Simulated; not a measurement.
# Cost against accuracy in the optics of WSO (model structure)

Aim: to see which settings the spectrum of WSO (model structure) depends on, and what each costs. The structure is a model built here, which may or may not match a known phase.

Program: an electronic-structure code. Level of theory: DFT, PBE, plane-wave PAW, default files, scalar-relativistic, independent-particle optical response without local fields. Results are calculated unless marked as measured.

## (1) The structure

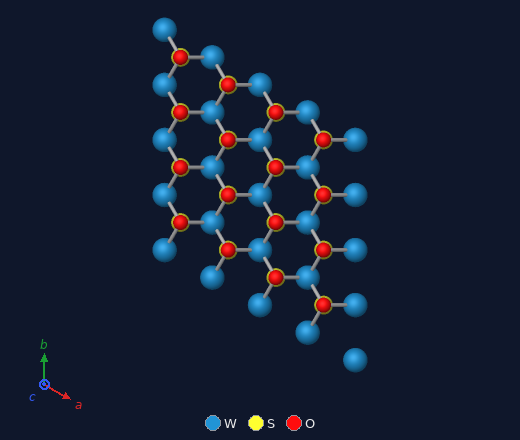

The cell as given, from above (tungsten blue, sulfur yellow, oxygen red). 4×4×1 cells are drawn. Bonds to atoms that aren't drawn are left out. Some periodic images of atoms are drawn too.

The cell holds 3 atoms: 1 W, 1 S and 1 O. Its edges and angles: a = 2.880 Å, b = 2.880 Å, c = 29.460 Å, α = 90.0°, β = 90.0°, γ = 120.0°. The S of the upper face replaced by O in a single layer of WS2. Vacuum lies along c. The height across the vacuum is the one that the program set for its solve, not the one typed.

## (2) Relaxation

The structure was built or cut out here, so it is relaxed before any spectrum is computed.

This step: DFT, PBE, plane-wave PAW, default files, scalar-relativistic, relaxation.

The input, input.yaml:

```yaml
crystal:
  lattice:
    - [2.87995161, 0.0, 0.0]
    - [-1.43997581, 2.49411125, 0.0]
    - [0.0, 0.0, 19.125]
  atoms:
    - { symbol: W, position: [0.0, 0.0, 0.5] }
    - { symbol: S, position: [0.33333333, 0.66666667, 0.42600938] }
    - { symbol: O, position: [0.33333333, 0.66666667, 0.57399062] }
  periodic: [true, true, false]
kpoints:
  mp_grid: { grid: [11, 11, 1] }
scf:
  occupations: { method: fermi_dirac, width: 0.05 }
hamiltonian:
  xc: pbe
  pseudopotentials: { kind: paw }
output:
  forces: true
  stress: true
relax:
  f_tol: 0.02
  max_steps: 50
  cell: {}
```

On the command line:

```console
> dft run input.yaml --threads 4 --pin off --max-ram 8192MiB --backend cpu --events-out ev --progress --plain --runs-dir out
```

Numbers of over 12 decimals in the logs are rounded to 6 here.

The program printed:

```text
[...]
F+E_penalty+E_count = -11855.67716299 eV   max|allowed force component| = 6.517e-4 eV/Å   (the final SCF, on the basis selected at the relaxed cell)
  cell:  # Å, volume = 230.4098 Å³
    - [3.005154, 3.0122490580903933e-9, 0]
    - [-1.502577, 2.602539488284, 0]
    - [0, 0, 29.46028243]
  atoms:
    - { symbol: W, position: [2.6680775051122654e-17, 5.336155050885926e-17, 0.329897] }
    - { symbol: S, position: [0.333333, 0.666667, 0.274403] }
    - { symbol: O, position: [0.333333, 0.666667, 0.369469] }
[key lines of the parts left out:]
SCF converged after 7 iterations
Free energy (F): -11855.677163 eV
Fermi energy:    -4.829246 eV
P = ½ c Tr σ = 0.0174 N/m
```

The job ended after 15 s (4 threads of Arm Neoverse V2, shared host; peak memory 0.5 GiB).

With the open boundary the program solves in a cell lengthened to 29.5 Å along the normal; volumes below are of that cell.

The steps of the relaxation:

```
step  energy less that of the first step (eV)  largest force component (eV/Å)  volume (Å³)
   1                                   0.0000                         11.2217       211.61
   2                                  -1.4682                          1.6129       232.78
   3                                  -1.5333                          0.1429       229.39
   4                                  -1.5337                          0.0105       230.17
   5                                  -1.5338                          0.0064       230.00
  6*                                  -1.5455                          0.0072       230.00
   7                                  -1.5454                          0.0006       230.41
  8*                                  -1.5456                          0.0007       230.41
```

Relaxation steps marked * repeat the geometry before them on a plane-wave basis chosen anew for their cell, so energy and pressure can jump there.

Forces are held to the 6 operations that the run works with; a distortion that breaks them can't arise in this run.

```
cell as run  before  after  change
      a (Å)   2.880  3.005  +4.3 %
      b (Å)   2.880  3.005  +4.3 %
```

The atoms that moved most (Å, along periodic axes as changes of fractional coordinates times the final cell, across vacuum about the mean position):

```
atom     dx     dy      dz  length
  W1  0.000  0.000   0.156   0.156
  O3  0.000  0.000  -0.093   0.093
  S2  0.000  0.000  -0.063   0.063
```

The relaxed structure:

```cif
data_structure
_symmetry_space_group_name_H-M 'P 1'
_symmetry_Int_Tables_number 1
_cell_length_a 3.0052
_cell_length_b 3.0052
_cell_length_c 29.4603
_cell_angle_alpha 90.000
_cell_angle_beta 90.000
_cell_angle_gamma 120.000
_cell_volume 230.41
loop_
_atom_site_label
_atom_site_type_symbol
_atom_site_fract_x
_atom_site_fract_y
_atom_site_fract_z
_atom_site_occupancy
W1 W 0.00000 0.00000 0.32990 1
S2 S 0.33333 0.66667 0.27440 1
O3 O 0.33333 0.66667 0.36947 1
```

The relaxation ends with a largest force component of 6.5e-4 eV/Å.

## (3) Spectrum

The spectrum is a sum over vertical transitions between filled and empty bands at the fixed density, so many empty bands are needed.

This step: DFT, PBE, plane-wave PAW, default files, scalar-relativistic, independent-particle optical response without local fields.

The input, input.yaml:

```yaml
crystal:
  lattice:
    - [3.00515375, 3.0e-09, 0.0]
    - [-1.5025768776, 2.6025394883, 0.0]
    - [0.0, 0.0, 29.46028243]
  atoms:
    - { symbol: W, position: [0.0, 0.0, 0.3298968388] }
    - { symbol: S, position: [0.3333333333, 0.6666666667, 0.2744031365] }
    - { symbol: O, position: [0.3333333333, 0.6666666667, 0.3694686933] }
  periodic: [true, true, false]
kpoints:
  mp_grid: { grid: [10, 10, 1] }
scf:
  occupations: { method: fixed }
hamiltonian:
  xc: pbe
  pseudopotentials: { kind: paw }
output:
  optics:
    e_range: [0, 10]
    de: 0.05
    sigma: 0.1
    nscf_kmesh: { grid: [18, 18, 1] }
    bands: { spectra_wanted_up_to: 10 }
```

The program printed:

```text
[...]
Crystal: 3 atoms, lattice volume = 230.410 Å³
Basis set: ecut = 420 eV, 4359 PW (Γ)
Bands: 17, of which v1, the nominal top of the filled ones, is band 13 counted from 1 (12 counted from 0)
[...]
k-points: 14 of 100 (time reversal used)
[...]
SCF 1 converged in 13 iterations: F = -11855.677218 eV  dr2 = 6.89e-12
[...]
SCF converged after 13 iterations
Free energy (F): -11855.677218 eV
[...]
Fermi energy:    -5.614699 eV
[...]
(head of the table of spectra)
# eps_inf(xx yy zz) = 3.326182 3.326182 2.126382
# eps_inf_bands = all
# eps_inf_summed_bands(xx yy zz) = 3.288373 3.288373 2.075669
# eps_inf_completed(xx yy zz) = 3.326182 3.326182 2.126382
# k_sum = mesh_cells
# eps2_relative_error = 0.0008
# eps_inf_relative_error = 0.0040
# f_sum_n_eff(xx yy zz) = 17.220987 17.220987 16.374155 of n_electrons = 26.000000
# f_sum_n_eff_momentum_only(xx yy zz) = 16.743421 16.743421 16.088114
# n_bands = 34
# n_bands_set_by = photon_energy
# valid_up_to_ev = 14.660883
# evaluated_top_ev = 91.300000
# all_electron_strengths = true
# band_completion = completed
# lanczos_steps = 10
# wanted_up_to_ev = 10.000000
# change_inside_cells = 0.0006 (estimated)
```

The job ended after 29 s (4 threads; peak memory 0.98 GiB).

Read-outs, printed or worked out from the files:

- static polarisability along x: 5.453 Å
- onset (0.5 % absorbance, or the direct gap if higher): 2.328 eV
- strongest absorbance peak: 4.955 eV
- peak absorbance: 27.91 %
- least direct gap on the mesh: 2.328 eV
- bands summed: 34
- spectra valid up to: 14.66 eV
- program's estimate of the k-sum error in Im epsilon: 0.08 %
- electrons in the f-sum: 17.22

The absorbance of the free sheet, E ∥ x or y has structure finer than the step of the table below, so its rows give means over 0.5 eV, whole bins alone (the curve runs from 0 to 10 eV). Peaks (eV: height): 3.30: 16.1, 4.20: 18.1, 4.95: 27.9, 8.55: 17.6.

Table of absorbance of the free sheet, E ∥ x or y by photon energy; means over each step:

```
photon energy (eV)  absorbance of the free sheet, E ∥ x or y (%)
               1.5                                             0
               2.0                                         0.135
               2.5                                          9.06
               3.0                                          13.2
               3.5                                          12.2
               4.0                                          10.5
               4.5                                          12.7
               5.0                                          22.4
               5.5                                          14.3
               6.0                                          15.5
               6.5                                          11.6
               7.0                                          10.3
               7.5                                          13.7
               8.0                                          12.4
               8.5                                          15.7
               9.0                                          12.6
               9.5                                          9.52
```

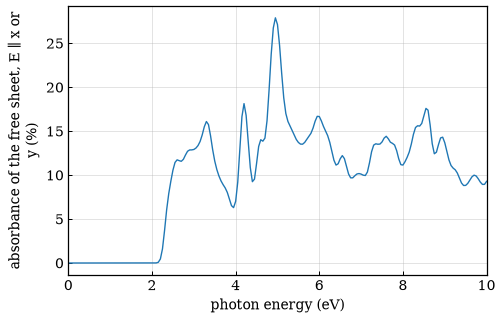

Absorbance of the free sheet, E ∥ x or y against photon energy.

## (4) Biaxial strain, x -2.0 %, y -2.0 %

Deforming the cell changes overlaps and with them gaps and oscillator strengths.

Edit input.yaml of step 3 so:

```diff
@@ -2,4 +2,4 @@
   lattice:
-    - [3.00515375, 3.0e-09, 0.0]
-    - [-1.5025768776, 2.6025394883, 0.0]
+    - [2.945050675, 3.0e-09, 0.0]
+    - [-1.4725253401, 2.5504886985, 0.0]
     - [0.0, 0.0, 29.46028243]
```

The program printed:

```text
[...]
Crystal: 3 atoms, lattice volume = 221.286 Å³
Basis set: ecut = 420 eV, 4239 PW (Γ)
Bands: 17, of which v1, the nominal top of the filled ones, is band 13 counted from 1 (12 counted from 0)
[...]
k-points: 14 of 100 (time reversal used)
[...]
SCF 1 converged in 15 iterations: F = -11855.617077 eV  dr2 = 6.42e-12
[...]
SCF converged after 15 iterations
Free energy (F): -11855.617077 eV
[...]
Fermi energy:    -5.692319 eV
[...]
(head of the table of spectra)
# eps_inf(xx yy zz) = 3.243684 3.243684 2.142065
# eps_inf_bands = all
# eps_inf_summed_bands(xx yy zz) = 3.203037 3.203037 2.089067
# eps_inf_completed(xx yy zz) = 3.243684 3.243684 2.142065
# k_sum = mesh_cells
# eps2_relative_error = 0.0008
# eps_inf_relative_error = 0.0041
# f_sum_n_eff(xx yy zz) = 17.134826 17.134826 16.354488 of n_electrons = 26.000000
# f_sum_n_eff_momentum_only(xx yy zz) = 16.621819 16.621819 16.048148
# n_bands = 33
# n_bands_set_by = photon_energy
# valid_up_to_ev = 13.809658
# evaluated_top_ev = 90.700000
# all_electron_strengths = true
# band_completion = completed
# lanczos_steps = 10
# wanted_up_to_ev = 10.000000
# change_inside_cells = 0.0005 (estimated)
```

Elapsed: 27 s, on 4 threads; peak memory 0.93 GiB; 1.7 min of CPU time.

Read-outs, printed or worked out from the files:

| Property | Result |
| --- | --- |
| static polarisability along x | 5.260 Å |
| onset (0.5 % absorbance, or the direct gap if higher) | 2.568 eV |
| strongest absorbance peak | 5.213 eV |
| peak absorbance | 28.02 % |
| least direct gap on the mesh | 2.568 eV |
| bands summed | 33 |
| spectra valid up to | 13.81 eV |
| electrons in the f-sum | 17.13 |

The atoms keep their fractional positions in the strained cell; they aren't relaxed.

The absorbance of the free sheet has structure finer than the step of the table below, so its rows give means over 0.5 eV, whole bins alone (the curve runs from 0 to 10 eV). Peaks (eV: height): base run 3.30: 16.1, 4.20: 18.1, 4.95: 27.9, 8.55: 17.6; biaxial strain, x -2.0 %, y -2.0 % 3.40: 17.6, 4.50: 21.4, 5.20: 28.0, 6.40: 18.5, 7.95: 18.3, 9.00: 18.2.

The runs together. Table of absorbance of the free sheet by photon energy; means over each step:

```
photon energy (eV)  base run (%)  biaxial strain, x -2.0 %, y -2.0 % (%)
               1.5             0                                       0
               2.0         0.135                                       0
               2.5          9.06                                    4.79
               3.0          13.2                                    13.3
               3.5          12.2                                    13.9
               4.0          10.5                                    6.48
               4.5          12.7                                    16.5
               5.0          22.4                                    21.1
               5.5          14.3                                    17.6
               6.0          15.5                                    14.7
               6.5          11.6                                    14.2
               7.0          10.3                                    10.8
               7.5          13.7                                    11.4
               8.0          12.4                                    14.5
               8.5          15.7                                    13.1
               9.0          12.6                                    15.7
               9.5          9.52                                    12.5
```

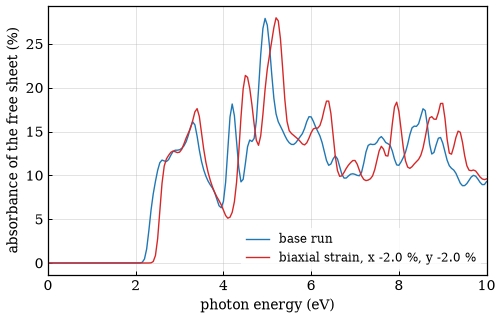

Absorbance of the free sheet against photon energy.

The static polarisability goes from 5.45 to 5.26 Å, the least direct gap goes from 2.33 to 2.57 eV, the onset goes from 2.33 to 2.57 eV and the strongest peak goes from 4.96 to 5.21 eV, at about the same cost.

## (5) Spin-orbit coupling

Spin-orbit coupling splits p, d and f bands, most on heavy atoms, and doubles the states to solve for.

This step: DFT, PBE, plane-wave PAW, default files, with spin-orbit coupling, independent-particle optical response without local fields.

input.yaml, the sections that differ from step 4:

```yaml
crystal:
  lattice:
    - [3.00515375, 3.0e-09, 0.0]
    - [-1.5025768776, 2.6025394883, 0.0]
    - [0.0, 0.0, 29.46028243]
  atoms:
    - { symbol: W, position: [0.0, 0.0, 0.3298968388] }
    - { symbol: S, position: [0.3333333333, 0.6666666667, 0.2744031365] }
    - { symbol: O, position: [0.3333333333, 0.6666666667, 0.3694686933] }
  periodic: [true, true, false]
hamiltonian:
  xc: pbe
  pseudopotentials: { kind: paw_fr }
magnetization:
  noncollinear: true
  spin_orbit: true
# kpoints, scf, output: as in step 4
```

The program printed:

```text
[...]
Crystal: 3 atoms, lattice volume = 230.410 Å³
Basis set: ecut = 420 eV, 4359 PW (Γ)
Bands: 34, of which v1, the nominal top of the filled ones, is band 26 counted from 1 (25 counted from 0)
[...]
k-points: 14 of 100 (time reversal used)
[...]
SCF 1 converged in 16 iterations: F = -11880.278069 eV  dr2 = 5.88e-12
[...]
SCF converged after 16 iterations
Magnetization: |M| = 0.0000 μB,  M = (+0.0000, +0.0000, +0.0000) μB
[...]
Free energy (F): -11880.278069 eV
[...]
Fermi energy:    -5.610906 eV
[...]
(head of the table of spectra)
# eps_inf(xx yy zz) = 3.345754 3.345754 2.127609
# eps_inf_bands = all
# eps_inf_summed_bands(xx yy zz) = 3.305140 3.305140 2.074440
# eps_inf_completed(xx yy zz) = 3.345754 3.345754 2.127609
# k_sum = mesh_cells
# eps2_relative_error = 0.0006
# eps_inf_relative_error = 0.0041
# f_sum_n_eff(xx yy zz) = 17.016176 17.016176 16.199196 of n_electrons = 26.000000
# f_sum_n_eff_momentum_only(xx yy zz) = 16.591981 16.591981 15.981002
# n_bands = 66
# n_bands_set_by = photon_energy
# valid_up_to_ev = 13.637077
# evaluated_top_ev = 90.250000
# all_electron_strengths = true
# band_completion = completed
# lanczos_steps = 10
# wanted_up_to_ev = 10.000000
# change_inside_cells = 0.0005 (estimated)
```

It took 3.2 min on 4 threads; peak memory 1.9 GiB; 12 min of CPU time.

Read-outs, printed or worked out from the files:

```
static polarisability along x                         : 5.499 Å
onset (0.5 % absorbance, or the direct gap if higher) : 2.181 eV
strongest absorbance peak                             : 5.027 eV
peak absorbance                                       : 21.47 %
least direct gap on the mesh                          : 2.181 eV
bands summed                                          : 66
spectra valid up to                                   : 13.64 eV
program's estimate of the k-sum error in Im epsilon   : 0.06 %
electrons in the f-sum                                : 17.02
```

The absorbance of the free sheet has structure finer than the step of the table below, so its rows give means over 0.5 eV, whole bins alone (the curve runs from 0 to 10 eV). Peaks (eV: height): base run 3.30: 16.1, 4.20: 18.1, 4.95: 27.9, 8.55: 17.6; spin-orbit coupling 3.05: 14.4, 4.40: 17.0, 5.05: 21.4, 7.65: 16.3, 8.65: 15.2.

The runs together. The absorbance of the free sheet by photon energy; means over each step:

```
photon energy (eV)  base run (%)  spin-orbit coupling (%)
               1.5             0                        0
               2.0         0.135                     1.16
               2.5          9.06                     8.95
               3.0          13.2                     13.3
               3.5          12.2                     11.4
               4.0          10.5                     9.57
               4.5          12.7                     14.9
               5.0          22.4                     19.9
               5.5          14.3                     15.0
               6.0          15.5                     15.4
               6.5          11.6                     12.1
               7.0          10.3                     10.5
               7.5          13.7                     13.8
               8.0          12.4                     12.8
               8.5          15.7                     14.7
               9.0          12.6                     13.1
               9.5          9.52                     9.98
```

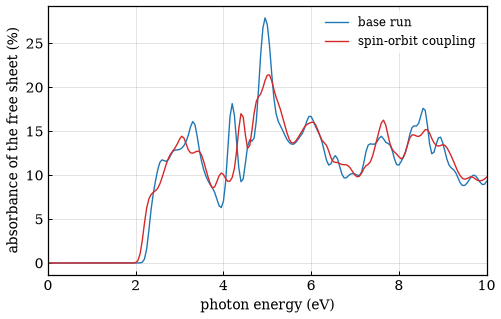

Absorbance of the free sheet, plotted against photon energy.

The static polarisability goes from 5.45 to 5.50 Å, the least direct gap goes from 2.33 to 2.18 eV, the onset goes from 2.33 to 2.18 eV and the strongest peak goes from 4.96 to 5.03 eV, at 6.8 times the base run's time.

## (6) One more variant

In this try the input is made faulty on purpose, to show what that does.

This step: DFT, PBE, plane-wave PAW, default files, scalar-relativistic, independent-particle optical response without local fields.

Edit input.yaml of step 5 so:

```diff
@@ -14,8 +14,6 @@
   occupations: { method: fixed }
+  max_iter: 60
 hamiltonian:
   xc: pbe
-  pseudopotentials: { kind: paw_fr }
-magnetization:
-  noncollinear: true
-  spin_orbit: true
+  pseudopotentials: { kind: paw }
 output:
@@ -27 +25,2 @@
     bands: { spectra_wanted_up_to: 10 }
+    scheme: voigt
```

The program printed:

```text
Error: YAML parse error: error: line 26 column 5: unknown variant `voigt`, expected one of fermi_dirac, gaussian, methfessel_paxton
  --> <input>:26:5
   |
24 |     nscf_kmesh: { grid: [18, 18, 1] }
25 |     bands: { spectra_wanted_up_to: 10 }
26 |     scheme: voigt
   |     ^ unknown variant `voigt`, expected one of fermi_dirac, gaussian, methfessel_paxton
```

It took 0.02 s on 4 threads; peak memory 0.023 GiB.

The run ended with an error.

The program's message: “Error: YAML parse error: error: line 26 column 5: unknown variant `voigt`, expected one of fermi_dirac, gaussian, methfessel_paxton”

The change that led to it: output.optics.scheme = "voigt".

The cure is to go back to the base run's input.

(Part 1 of 2 ends here.)

[Logs are printed without paths, hosts, clocks, repeated set-up lines and the standing remarks that a program may print on its own settings, such as how far it seeks lower states.]

[Hosts, paths, dates, database ids (printed as entryN), source tags and the programs' standing remarks are cut or masked in the printed files.]
